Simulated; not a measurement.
# O_i (8-fold void) in Al2O3 (R-3c), charge +1

Aim: the structure, spin and electronic states of O_i (8-fold void) in Al2O3 (R-3c) with charge +1. The model is a cell of 80 host atoms with 1 O put in.

Main program and level: unnamed code; plane-wave PAW DFT, LDA; relaxation and single points of a defect supercell at fixed charge in a uniform background.

## 1. The starting structure

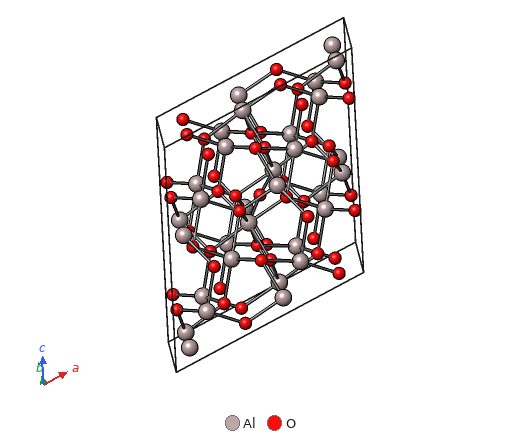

The cell as given, slightly off an axis (aluminium light grey, oxygen red). Bonds to atoms that aren't drawn are left out.

The cell holds 81 atoms: 32 Al and 49 O. Cell: a = 10.183 Å, b = 10.183 Å, c = 10.183 Å, α = 55.3°, β = 55.3°, γ = 55.3°. It derives from Al2O3 (space group R-3c). Nearest the centre at fractional (0.495, 0.496, 0.009): O81 at 0.00 Å, Al63 at 1.91 Å, Al12 at 1.91 Å, O47 at 1.91 Å, O10 at 1.91 Å, O59 at 1.97 Å, O28 at 1.97 Å, O75 at 2.02 Å. The cell carries charge +1.

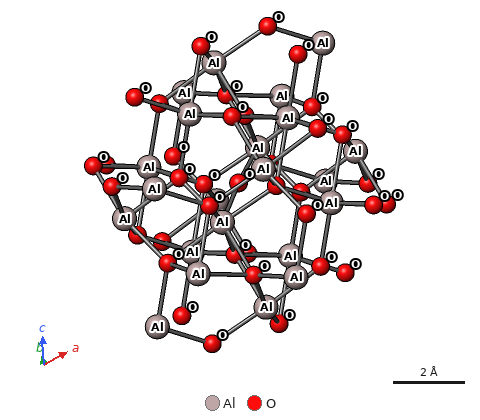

The atoms within 5 Å of the centre.

Structure file:

```xyz
81
Lattice="4.7292 2.7304 8.5945 -4.7292 2.7304 8.5945 0.0000 -5.4609 8.5945" Properties=species:S:1:pos:R:3 pbc="T T T"
Al    0.0000    0.0000    8.3536
Al    0.0000    0.0000   10.9842
Al    0.0000    0.0000    1.9077
Al    0.0000    0.0000    4.5382
O     0.9181   -1.3652    5.3716
O     1.6414    0.1125    7.5202
O    -1.6414   -0.1125    5.3716
O     0.7232    1.4777    5.3716
O    -0.7232   -1.4777    7.5202
O    -0.9181    1.3652    7.5202
Al    0.0000   -2.7304   12.6508
Al    0.0000   -2.7304   15.2814
Al    0.0000   -2.7304    6.2049
Al    0.0000   -2.7304    8.8355
O     0.9181   -4.0956    9.6689
O     1.6414   -2.6179   11.8175
O    -1.6414   -2.8430    9.6689
O     0.7232   -1.2527    9.6689
O    -0.7232   -4.2082   11.8175
O    -0.9181   -1.3652   11.8175
Al   -2.3646    1.3652   12.6508
Al   -2.3646    1.3652   15.2814
Al   -2.3646    1.3652    6.2049
Al   -2.3646    1.3652    8.8355
O    -1.4465    0.0000    9.6689
O    -0.7232    1.4777   11.8175
O    -4.0060    1.2527    9.6689
O    -1.6414    2.8430    9.6689
O    -3.0879   -0.1125   11.8175
O    -3.2828    2.7304   11.8175
Al   -2.3646   -1.3652   16.9481
Al   -2.3646   -1.3652   19.5787
Al   -2.3646   -1.3652   10.5022
Al   -2.3646   -1.3652   13.1328
O    -1.4465   -2.7304   13.9661
O    -0.7232   -1.2527   16.1148
O    -4.0060   -1.4777   13.9661
O    -1.6414    0.1125   13.9661
O    -3.0879   -2.8430   16.1148
O    -3.2828    0.0000   16.1148
Al    2.3646    1.3652   12.6508
Al    2.3646    1.3652   15.2814
Al    2.3646    1.3652    6.2049
Al    2.3646    1.3652    8.8355
O     3.2828    0.0000    9.6689
O     4.0060    1.4777   11.8175
O     0.7232    1.2527    9.6689
O     3.0879    2.8430    9.6689
O     1.6414   -0.1125   11.8175
O     1.4465    2.7304   11.8175
Al    2.3646   -1.3652   16.9481
Al    2.3646   -1.3652   19.5787
Al    2.3646   -1.3652   10.5022
Al    2.3646   -1.3652   13.1328
O     3.2828   -2.7304   13.9661
O     4.0060   -1.2527   16.1148
O     0.7232   -1.4777   13.9661
O     3.0879    0.1125   13.9661
O     1.6414   -2.8430   16.1148
O     1.4465    0.0000   16.1148
Al    0.0000    2.7304   16.9481
Al    0.0000    2.7304   19.5787
Al    0.0000    2.7304   10.5022
Al    0.0000    2.7304   13.1328
O     0.9181    1.3652   13.9661
O     1.6414    2.8430   16.1148
O    -1.6414    2.6179   13.9661
O     0.7232    4.2082   13.9661
O    -0.7232    1.2527   16.1148
O    -0.9181    4.0956   16.1148
Al    0.0000    0.0000   21.2454
Al    0.0000    0.0000   23.8760
Al    0.0000    0.0000   14.7995
Al    0.0000    0.0000   17.4301
O     0.9181   -1.3652   18.2634
O     1.6414    0.1125   20.4120
O    -1.6414   -0.1125   18.2634
O     0.7232    1.4777   18.2634
O    -0.7232   -1.4777   20.4120
O    -0.9181    1.3652   20.4120
O    -0.0051    2.6548    8.5946
```

Screening for the image-charge correction: ε∞ = (3.25, 3.25, 3.21), ε0 = (9.37, 9.37, 11.31), computed on the host (DFPT, LDA).

The cell's shortest repeat is 9.5 Å.

Spin is on, and the cell's moment is fixed at 1 μB.

## 2. Geometry, LDA

Each atom starts 0.03 Å or so off its site in a random direction. Forces are taken at one point at (¼, ¼, ¼). The cell holds 1 electron fewer than the neutral one, with a uniform background that keeps it neutral on the whole. The electron count is odd, so at least one spin is unpaired; this run locks the moment at 1 μB.

Input file qp1_M1.relax/input.yaml:

```yaml
crystal:
  lattice:
    - [2.36462082, 1.36521447, 4.29727071]
    - [-2.36462082, 1.36521447, 4.29727071]
    - [0.0, -2.73042893, 4.29727071]
  atoms:
    - { symbol: Al, position: [0.6479746, 0.6479746, 0.6479746] }
    - { symbol: Al, position: [0.8520254, 0.8520254, 0.8520254] }
    - { symbol: Al, position: [0.1479746, 0.1479746, 0.1479746] }
    - { symbol: Al, position: [0.3520254, 0.3520254, 0.3520254] }
    - { symbol: O, position: [0.44414136, 0.05585864, 0.75] }
    - { symbol: O, position: [0.94414136, 0.25, 0.55585864] }
    - { symbol: O, position: [0.05585864, 0.75, 0.44414136] }
    - { symbol: O, position: [0.75, 0.44414136, 0.05585864] }
    - { symbol: O, position: [0.25, 0.55585864, 0.94414136] }
    - { symbol: O, position: [0.55585864, 0.94414136, 0.25] }
  supercell: [2, 2, 2]
  defects:
    - { interstitial: { symbol: O, position: [0.494839, 0.495925, 0.009237] } }
total_charge: 1
basis:
  ecutwfc: 420
  xc_grid: 2
hamiltonian:
  xc: lda
kpoints:
  mp_grid: { grid: [1, 1, 1], shift: [0.25, 0.25, 0.25] }
magnetization:
  spin_polarized: true
  initial_magnetization: 1
  spin_locking: { lock_magnetization: hard }
scf:
  occupations: { method: fixed }
  max_iter: 80
output:
  forces: true
  charged_corrections: { epsilon: [3.25, 3.25, 3.21], static_epsilon: [9.37, 9.37, 11.31] }
relax:
  f_tol: 0.02
  max_steps: 80
  random_displacement: { amplitude: 0.03, seed: 3648 }
checkpoint:
  write: "../qp1_M1.relax.run"
  compress: false
  write_wavefunctions: true
  write_every: 100000
```

Run with:

```
$ dft run input.yaml --threads 4 --pin off --max-ram 6594MiB --backend cpu --events-out ev --progress --plain --runs-dir out
```

Numbers of over 12 decimals in the logs are rounded to 6 here.

What it wrote:

```text
[... repeated set-up lines and file paths are left out, and long positions are rounded to six places ...]
Engine: dft, aarch64-unknown-linux-gnu
Pseudopotentials: kind: paw
Pseudopotential: Al, paw, valence charge 3, recommended cutoff 420 eV (normal), Al.paw
Pseudopotential: O, paw, valence charge 6, recommended cutoff 420 eV (normal), O.paw
Functional definition: SPW92
  exchange = slater_x
  correlation = pw_c
Crystal: 81 atoms, lattice volume = 665.881 Å³
Basis set: ecut = 420 eV, 12965 PW (Γ), exchange–correlation on 144×144×144 points (8 copies of the dense FFT grid, shifted against one another)
Bands: 276, of which v1, the nominal top of the filled ones, is band 195 counted from 1 (194 counted from 0)
Symmetry: 1 space group operations
k-points: 1
Non-local potential: Al, projectors of the file, l = 0: 2, l = 1: 2, l = 2: 1
Non-local potential: O, projectors of the file, l = 0: 2, l = 1: 2, l = 2: 1
PAW form: soft (Blöchl's): semilocal exchange-correlation on the pseudo side does not see the compensation charge
PAW frozen core: Al, regenerated for the run's functional, and the local potential with it (the file was generated under x = pbe(κ = 0.804, μ = 0.219515), c = pbe(β = 0.066725))
PAW frozen core: O, regenerated for the run's functional, and the local potential with it (the file was generated under x = pbe(κ = 0.804, μ = 0.219515), c = pbe(β = 0.066725))
PAW one-centre angular grid: Al, 110 points (default); XC on 64 Gauss nodes
PAW one-centre angular grid: O, 110 points (default); XC on 64 Gauss nodes
Initial density: superposition of atomic densities (chi_scale 0.1, normalization cell, long waves kept (reshape's long-wave potential 0.20 eV rms))
Starting moments: Σ|m| = 1 μB on 81 of 81 sites
Initial wavefunctions: pseudopotential atomic-orbital guess
Functional: x = slater, c = lda
SCF iter   1: F=—  HF=-43788.038354 eV  |F-HF|=—  |Δ(HF+E_count)|=         —  Δρ=6.84e-2 (↑6.51e-2 ↓6.84e-2)  dr2=1.10e2  dr2_m=9.10e-1  M=1.000 μB ∫|m|=1.032 μB  β_m=0.30  ethr=3.10e-3  ⟨swp⟩=4.0  Hψ=1670  notcnv=0  defer=158
preconditioner: auto → Resta (q_TF=auto, 2.495 Å⁻¹)  ε∞=3.3  [insulator: Δε(μ)=0.071 eV  Ē_g=18.654 eV  n_scr=174 (ndim 8)  ℏωp=28.4 eV  f_vac=0.000  ε∞_Penn≈3.3]
spin=Collinear: Resta preconditioning applied to the charge; magnetization (m = ρ↑ − ρ↓) channel mixes plain (no charge-response kernel on spin).
SCF iter   2: F=—  HF=-43760.980135 eV  |F-HF|=—  |Δ(HF+E_count)|=    2.71e1  Δρ=3.40e-2 (↑3.40e-2 ↓3.13e-2)  dr2=2.48e1  dr2_m=5.33e-1  M=1.000 μB ∫|m|=1.027 μB  β_m=0.41  ethr=3.10e-3  ⟨swp⟩=3.0  Hψ=941  notcnv=0  defer=159
SCF iter   3: F=—  HF=-43754.016796 eV  |F-HF|=—  |Δ(HF+E_count)|=    6.96e0  Δρ=2.49e-2 (↑2.49e-2 ↓1.65e-2)  dr2=5.87e0  dr2_m=5.05e-1  M=1.000 μB ∫|m|=1.238 μB  β_m=0.43  ethr=3.10e-3  ⟨swp⟩=2.0  Hψ=905  notcnv=0  defer=159
SCF iter   4: F=—  HF=-43753.159654 eV  |F-HF|=—  |Δ(HF+E_count)|=   8.57e-1  Δρ=1.53e-2 (↑1.53e-2 ↓1.24e-2)  dr2=2.85e0  dr2_m=1.54e-1  M=1.000 μB ∫|m|=1.169 μB  β_m=0.44  ethr=1.51e-3  ⟨swp⟩=2.5  Hψ=641  notcnv=0  defer=158
SCF iter   5: F=—  HF=-43752.864971 eV  |F-HF|=—  |Δ(HF+E_count)|=   2.95e-1  Δρ=1.57e-2 (↑1.57e-2 ↓9.49e-3)  dr2=2.17e0  dr2_m=2.65e-1  M=1.000 μB ∫|m|=1.073 μB  β_m=0.38  ethr=7.32e-4  ⟨swp⟩=2.5  Hψ=676  notcnv=0  defer=159
SCF iter   6: F=—  HF=-43752.665435 eV  |F-HF|=—  |Δ(HF+E_count)|=   2.00e-1  Δρ=1.10e-2 (↑1.10e-2 ↓3.25e-3)  dr2=6.87e-1  dr2_m=1.44e-1  M=1.000 μB ∫|m|=1.260 μB  β_m=0.37  ethr=5.59e-4  ⟨swp⟩=2.0  Hψ=488  notcnv=0  defer=159
SCF iter   7: F=—  HF=-43752.640865 eV  |F-HF|=—  |Δ(HF+E_count)|=   2.46e-2  Δρ=1.14e-2 (↑1.14e-2 ↓2.15e-3)  dr2=6.92e-1  dr2_m=1.53e-1  M=1.000 μB ∫|m|=1.325 μB  β_m=0.33  ethr=1.77e-4  ⟨swp⟩=2.0  Hψ=552  notcnv=0  defer=159
SCF iter   8: F=—  HF=-43752.618719 eV  |F-HF|=—  |Δ(HF+E_count)|=   2.21e-2  Δρ=9.75e-3 (↑9.75e-3 ↓9.08e-4)  dr2=3.90e-1  dr2_m=1.34e-1  M=1.000 μB ∫|m|=1.363 μB  β_m=0.67  ethr=1.77e-4  ⟨swp⟩=1.5  Hψ=402  notcnv=0  defer=156
SCF iter   9: F=—  HF=-43752.636239 eV  |F-HF|=—  |Δ(HF+E_count)|=   1.75e-2  Δρ=9.57e-3 (↑9.57e-3 ↓1.08e-3)  dr2=3.52e-1  dr2_m=1.46e-1  M=1.000 μB ∫|m|=1.622 μB  β_m=0.10  ethr=1.00e-4  ⟨swp⟩=2.0  Hψ=550  notcnv=0  defer=156
SCF iter  10: F=—  HF=-43752.651657 eV  |F-HF|=—  |Δ(HF+E_count)|=   1.54e-2  Δρ=8.36e-3 (↑8.36e-3 ↓1.47e-3)  dr2=2.27e-1  dr2_m=1.31e-1  M=1.000 μB ∫|m|=1.759 μB  β_m=0.92  ethr=9.05e-5  ⟨swp⟩=2.0  Hψ=404  notcnv=0  defer=156
SCF iter  11: F=—  HF=-43752.644223 eV  |F-HF|=—  |Δ(HF+E_count)|=   7.43e-3  Δρ=9.57e-3 (↑9.57e-3 ↓1.62e-3)  dr2=3.23e-1  dr2_m=1.48e-1  M=1.000 μB ∫|m|=1.574 μB  β_m=0.71  ethr=5.84e-5  ⟨swp⟩=2.5  Hψ=746  notcnv=0  defer=157
SCF iter  12: F=—  HF=-43752.702228 eV  |F-HF|=—  |Δ(HF+E_count)|=   5.80e-2  Δρ=6.73e-3 (↑6.73e-3 ↓1.75e-3)  dr2=2.25e-1  dr2_m=7.47e-2  M=1.000 μB ∫|m|=1.949 μB  β_m=0.31  ethr=5.84e-5  ⟨swp⟩=2.0  Hψ=960  notcnv=0  defer=158
SCF iter  13: F=—  HF=-43752.719065 eV  |F-HF|=—  |Δ(HF+E_count)|=   1.68e-2  Δρ=4.95e-3 (↑4.95e-3 ↓1.19e-3)  dr2=1.12e-1  dr2_m=3.79e-2  M=1.000 μB ∫|m|=2.075 μB  β_m=0.43  ethr=5.79e-5  ⟨swp⟩=2.0  Hψ=793  notcnv=0  defer=157
SCF iter  14: F=—  HF=-43752.713180 eV  |F-HF|=—  |Δ(HF+E_count)|=   5.88e-3  Δρ=2.95e-3 (↑2.22e-3 ↓2.95e-3)  dr2=2.07e-2  dr2_m=3.27e-2  M=1.000 μB ∫|m|=2.296 μB  β_m=0.55  ethr=2.87e-5  ⟨swp⟩=3.0  Hψ=797  notcnv=0  defer=159
SCF iter  15: F=—  HF=-43752.725755 eV  |F-HF|=—  |Δ(HF+E_count)|=   1.26e-2  Δρ=2.08e-3 (↑6.59e-4 ↓2.08e-3)  dr2=8.98e-3  dr2_m=8.45e-3  M=1.000 μB ∫|m|=2.279 μB  β_m=0.78  ethr=5.33e-6  ⟨swp⟩=3.0  Hψ=882  notcnv=0  defer=159
SCF iter  16: F=—  HF=-43752.731250 eV  |F-HF|=—  |Δ(HF+E_count)|=   5.49e-3  Δρ=1.20e-3 (↑1.20e-3 ↓1.14e-3)  dr2=7.67e-3  dr2_m=5.37e-3  M=1.000 μB ∫|m|=2.219 μB  β_m=0.85  ethr=2.31e-6  ⟨swp⟩=2.5  Hψ=876  notcnv=0  defer=159
SCF iter  17: F=—  HF=-43752.732788 eV  |F-HF|=—  |Δ(HF+E_count)|=   1.54e-3  Δρ=6.78e-4 (↑6.78e-4 ↓6.16e-4)  dr2=5.98e-3  dr2_m=8.07e-4  M=1.000 μB ∫|m|=2.231 μB  β_m=0.82  ethr=1.97e-6  ⟨swp⟩=3.0  Hψ=796  notcnv=0  defer=159
SCF iter  18: F=—  HF=-43752.732389 eV  |F-HF|=—  |Δ(HF+E_count)|=   3.98e-4  Δρ=7.76e-4 (↑3.82e-4 ↓7.76e-4)  dr2=3.84e-3  dr2_m=1.08e-3  M=1.000 μB ∫|m|=2.240 μB  β_m=0.77  ethr=1.54e-6  ⟨swp⟩=2.5  Hψ=795  notcnv=0  defer=159
SCF iter  19: F=—  HF=-43752.731892 eV  |F-HF|=—  |Δ(HF+E_count)|=   4.97e-4  Δρ=2.29e-4 (↑2.29e-4 ↓2.12e-4)  dr2=2.56e-4  dr2_m=2.15e-4  M=1.000 μB ∫|m|=2.235 μB  β_m=0.68  ethr=9.88e-7  ⟨swp⟩=2.0  Hψ=793  notcnv=0  defer=159
[...]
relax step   6: F+E_penalty+E_count = -43755.08584708 eV  Δ(F+E_penalty+E_count) = -2.182e-1 eV  max|allowed force component| = 3.781e0 eV/Å  Δτ_max = 0.1984 Å  (7 SCF iters, dr2 threshold 1.00e-4 eV, accepted)
relax step   7: F+E_penalty+E_count = -43755.77996772 eV  Δ(F+E_penalty+E_count) = -6.941e-1 eV  max|allowed force component| = 1.231e0 eV/Å  Δτ_max = 0.2000 Å  (7 SCF iters, dr2 threshold 1.00e-4 eV, accepted)
relax step   8: F+E_penalty+E_count = -43755.97257680 eV  Δ(F+E_penalty+E_count) = -1.926e-1 eV  max|allowed force component| = 3.990e-1 eV/Å  Δτ_max = 0.2000 Å  (7 SCF iters, dr2 threshold 1.00e-4 eV, accepted)
relax step   9: F+E_penalty+E_count = -43755.92586591 eV  Δ(F+E_penalty+E_count) = +4.671e-2 eV  max|allowed force component| = 9.258e-1 eV/Å  Δτ_max = 0.1668 Å  (7 SCF iters, dr2 threshold 1.67e-5 eV, rejected (line search))
relax step  10: F+E_penalty+E_count = -43755.99473074 eV  Δ(F+E_penalty+E_count) = -2.215e-2 eV  max|allowed force component| = 3.049e-1 eV/Å  Δτ_max = 0.0520 Å  (9 SCF iters, accepted)
relax step  11: F+E_penalty+E_count = -43756.00107581 eV  Δ(F+E_penalty+E_count) = -6.345e-3 eV  max|allowed force component| = 2.808e-2 eV/Å  Δτ_max = 0.0164 Å  (6 SCF iters, dr2 threshold 9.76e-6 eV, accepted)
SCF iter   1: F=—  HF=-43756.000947 eV  |F-HF|=—  |Δ(HF+E_count)|=         —  Δρ=2.16e-4 (↑1.89e-4 ↓2.16e-4)  dr2=3.64e-4  dr2_m=5.45e-5  M=1.000 μB ∫|m|=1.070 μB  β_m=0.30  ethr=1.52e-6  ⟨swp⟩=4.0  Hψ=1079  notcnv=0  defer=159
SCF iter   2: F=—  HF=-43756.000884 eV  |F-HF|=—  |Δ(HF+E_count)|=   6.31e-5  Δρ=1.30e-4 (↑1.30e-4 ↓1.28e-4)  dr2=1.31e-4  dr2_m=2.18e-5  M=1.000 μB ∫|m|=1.070 μB  β_m=0.50  ethr=9.37e-8  ⟨swp⟩=2.0  Hψ=957  notcnv=0  defer=153
SCF iter   3: F=—  HF=-43756.000851 eV  |F-HF|=—  |Δ(HF+E_count)|=   3.26e-5  Δρ=4.96e-5 (↑3.84e-5 ↓4.96e-5)  dr2=2.10e-5  dr2_m=3.24e-6  M=1.000 μB ∫|m|=1.070 μB  β_m=0.51  ethr=3.38e-8  ⟨swp⟩=2.0  Hψ=789  notcnv=0  defer=152
SCF iter   4: F=—  HF=-43756.001354 eV  |F-HF|=—  |Δ(HF+E_count)|=   5.03e-4  Δρ=9.42e-6 (↑7.93e-6 ↓9.42e-6)  dr2=1.07e-6  dr2_m=5.76e-8  M=1.000 μB ∫|m|=1.070 μB  β_m=0.58  ethr=5.39e-9  ⟨swp⟩=2.0  Hψ=789  notcnv=0  defer=152
SCF iter   5: F=—  HF=-43756.001354 eV  |F-HF|=—  |Δ(HF+E_count)|=   1.79e-7  Δρ=4.96e-6 (↑3.48e-6 ↓4.96e-6)  dr2=3.39e-7  dr2_m=1.64e-8  M=1.000 μB ∫|m|=1.070 μB  β_m=0.59  ethr=2.75e-10  ⟨swp⟩=2.0  Hψ=789  notcnv=0  defer=152
SCF iter   6: F=-43756.001354 eV  HF=-43756.001354 eV  |F-HF|=1.71e-8  |Δ(HF+E_count)|=   6.99e-8  Δρ=1.36e-6 (↑1.03e-6 ↓1.36e-6)  dr2=2.58e-8  dr2_m=1.35e-9  M=1.000 μB ∫|m|=1.070 μB  ethr=2.57e-11  ⟨swp⟩=2.0  Hψ=1524  notcnv=0
SCF 12 converged in 6 iterations: F = -43756.001354 eV  dr2 = 2.58e-8
relax step  12: F+E_penalty+E_count = -43756.00135380 eV  Δ(F+E_penalty+E_count) = -2.780e-4 eV  max|allowed force component| = 1.510e-2 eV/Å  Δτ_max = 0.0040 Å  (6 SCF iters, accepted)
NSCF: frozen V_eff on 1 k-points
the band table was solved once a step of the walk had ended and its energy, with any forces and stress, was formed, with the checks that follow a solve (2814 applications of the Hamiltonian). They found nothing against the state; [...]
SCF converged after 6 iterations
Stability checked in part: among states of this total moment the steps that led to this state did not find it unstable. No probe was made; neither looks for a lower state of another moment (fixed_total_moment; see scf.lower_state_search)
Magnetization: 1.0000 μB (195.0000 up, 194.0000 down)
Absolute magnetization: 1.0730 μB (∫|ρ↑−ρ↓|, with the PAW one-centre terms)
Spin contamination: 0.0013 ħ² per cell (⟨S²⟩ above its minimum at these occupations)
Per-site moments (μB) at R_I (Å): [(-0.000117605, 0.756408), (-0.000172348, 0.752380), (-4.004933904836819e-5, 0.755581), [... 78 left out ...]
Free energy (F): -43756.001354 eV
Harris-Foulkes:  -43756.001354 eV  (|F-HF|=1.71e-8)
Internal energy: -43756.001354 eV  (E = F + TS)
E sigma→0 (E₀):  -43756.001354 eV
Fermi energy:    7.991626 (↑ 7.991626, ↓ 7.988544) eV
--- Per-component energies (eV) ---
  E_band       = 520.200961
  E_kinetic    = 9617.268433
  E_local      = -16000.158944  (includes V_loc(G=0)·N_el)
  E_nonlocal   = 2767.300789
  E_hartree    = 5871.898646
  E_xc         = -4906.952422
  E_vxc        = -5631.023675  (∫ρ·V_xc dr)
  E_paw        = -21436.065273  (= ΣΔE_a)
  E_vpaw       = -1977.108717  (= ΣTr[D̂ρ^β])
  E_aug_tail   = 0.126416  (compensation charges beyond the density's cutoff)
  E_ewald      = -19675.951081
  E_core_change = 6.532082  (= ΣΔE_core)
  E_smearing   = -0.000000  (= −TS)
  E_closure    = -0.000000  (closes the sum)
  E_deformation_potential = 19.262495  (in the stress; not in F)
  Σ components = -43756.001354   (vs F -43756.001354, Δ=0.00e0)
--- Forces (eV/Å), atoms counted from 1 ---
  atom   1  Al     0.00255576    -0.00916878    -0.00539573
  atom   2  Al     0.00599729    -0.00929897     0.00660103
  [... 7 atoms left out ...]
  atom  10  O      0.00412686     0.00764600    -0.00165037
  [... 1 atom left out ...]
  atom  12  Al     0.01202170     0.00047656    -0.00242391
  [... 15 atoms left out ...]
  atom  28  O      0.00200146    -0.01109778     0.00637492
  [... 7 atoms left out ...]
  atom  36  O     -0.00187799    -0.00143010     0.00723221
  [... 10 atoms left out ...]
  atom  47  O     -0.00480762     0.00165774     0.00173493
  [... 11 atoms left out ...]
  atom  59  O     -0.00454544    -0.00068616    -0.00070763
  [... 3 atoms left out ...]
  atom  63  Al     0.01260923     0.01444145     0.00961552
  [... 11 atoms left out ...]
  atom  75  O     -0.00154290    -0.00189111     0.00491087
  [... 5 atoms left out ...]
  atom  81  O     -0.00484066     0.00002704    -0.01389778
  max |Σ_I F_I| component: 8.86e-5 eV/Å
--- Charged-cell corrections in eV (Makov–Payne, q = +1.000 e, ε = [9.370, 9.370, 11.310]) ---
  F (periodic)     = -43756.001354  (uncorrected; the corrections below are reported, never added to it)
  E_corr1          = +0.238692  (monopole, q²α_M/2ε̄L, of the cell on which ε is isotropic)
  F Makov-Payne    = -43755.762661  (F + E_corr1; no measured alignment; for a localised charge, not one spread in a band: unchecked)
  no potential alignment in this run, which stands beside a crystal: run the host's input off dft write-host-input, and read the two finished runs by dft place-levels (neither reads a slab, a wire or a sheet, whose cell leaves a vacuum)
--- Band table (eV) ---
  k-point 0 ↑: bands = ["-15.9822", "-11.2737", "-10.7538", "-10.4046", [... 268 left out ...] "20.9740", "21.0274", "21.0740", "21.1111"]
  k-point 0 ↓: bands = ["-15.6097", "-11.2626", "-10.7393", "-10.3703", [... 268 left out ...] "20.9843", "21.0351", "21.0820", "21.1183"]
--- Relaxed structure (12 steps of the walk, 11 accepted, 0 SCFs on fresh bases) ---
  F+E_penalty+E_count = -43756.00135380 eV   max|allowed force component| = 1.510e-2 eV/Å
  atoms:
    - { symbol: Al, position: [0.323141, 0.321493, 0.324907] }
    - { symbol: Al, position: [0.427447, 0.423569, 0.427395] }
    [... 7 atoms left out ...]
    - { symbol: O, position: [0.266996, 0.469094, 0.130725] }
    [... 1 atom left out ...]
    - { symbol: Al, position: [0.423370, 0.427263, 0.927484] }
    [... 15 atoms left out ...]
    - { symbol: O, position: [0.335624, 0.751798, 0.032814] }
    [... 7 atoms left out ...]
    - { symbol: O, position: [0.466240, 0.629495, 0.775859] }
    [... 10 atoms left out ...]
    - { symbol: O, position: [0.540246, 0.361732, 0.231001] }
    [... 11 atoms left out ...]
    - { symbol: O, position: [0.623441, 0.281137, 0.972783] }
    [... 3 atoms left out ...]
    - { symbol: Al, position: [0.614233, 0.550721, 0.081245] }
    [... 11 atoms left out ...]
    - { symbol: O, position: [0.739696, 0.522367, 0.868666] }
    [... 5 atoms left out ...]
    - { symbol: O, position: [0.456234, 0.595770, 0.026750] }
```

The job ended after 3.2 min (4 threads of Arm Neoverse V2, shared host; peak memory 2.2 GiB).

[end of part 1 of 2]

[Logs are printed without paths, hosts, clocks, repeated set-up lines and the standing remarks that a program may print on its own settings, such as how far it seeks lower states.]

[Hosts, paths, dates, database ids (printed as entryN), source tags and the programs' standing remarks are cut or masked in the printed files.]

[A defect's name tells the site on which it was built; relaxed atoms can leave that site.]

[For some hosts the program warned that the k-mesh of the response run may be too coarse for force constants and the static dielectric constant; such warnings are not shown here.]
